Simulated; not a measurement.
# ⁷Li MAS spectrum of paramagnetic LiCrP₂O₇ at two spinning rates

LiCrP₂O₇ in the monoclinic space group C2. Each Cr ion has spin 3/2; the little of its spin density that sits at the other nuclei shifts their NMR lines. That density was computed with r²SCAN, relaxed atoms and all moments parallel, and scaled down to the polarisation that a field gives above the ordering temperature, as S(S + 1)/(T − θ), with θ set to zero, which leaves the size of the shifts rough. The spread of the sidebands comes from the dipole fields of the ions. The spectra are drawn for 11.7 T (193.6 MHz) and 298 K, with lines of a set width; real ones are often much broader and then run together.

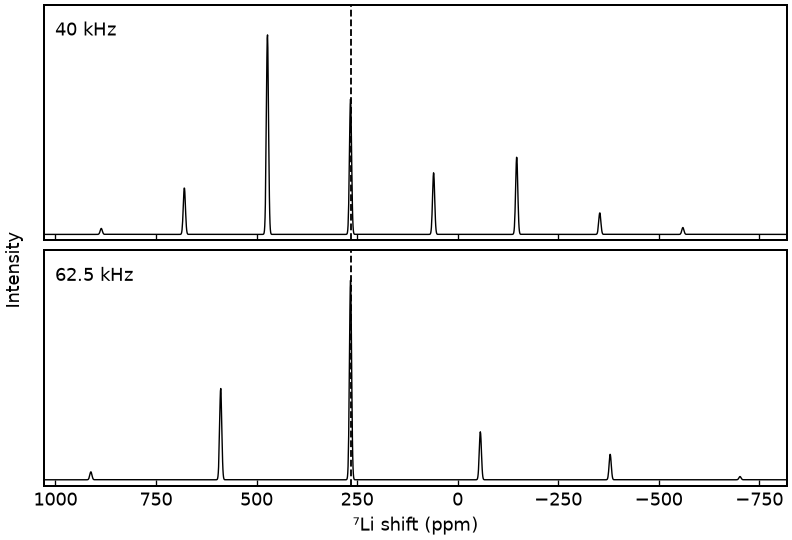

The isotropic line stands at 266 ppm (dashed) in both spectra. All others are sidebands, 207 ppm apart at 40 kHz and 323 ppm at 62.5 kHz, so they move when the rate changes and give themselves away. At 40 kHz a sideband is even stronger than the isotropic line. Orbital shifts and those from an anisotropic g aren't included. Quadrupolar couplings are left out too. The structure is taken as given: this run doesn't tell whether it is the form that the compound takes at room conditions.

Run time: 72 s on 4 threads of Intel Xeon Platinum 8375C at 2.90GHz (Ice Lake), shared host (SCF and fields at the nuclei, r2SCAN, spin-polarised, LiCrP2O7, 22 atoms, k-mesh 3×5×5, cutoff 500 eV).
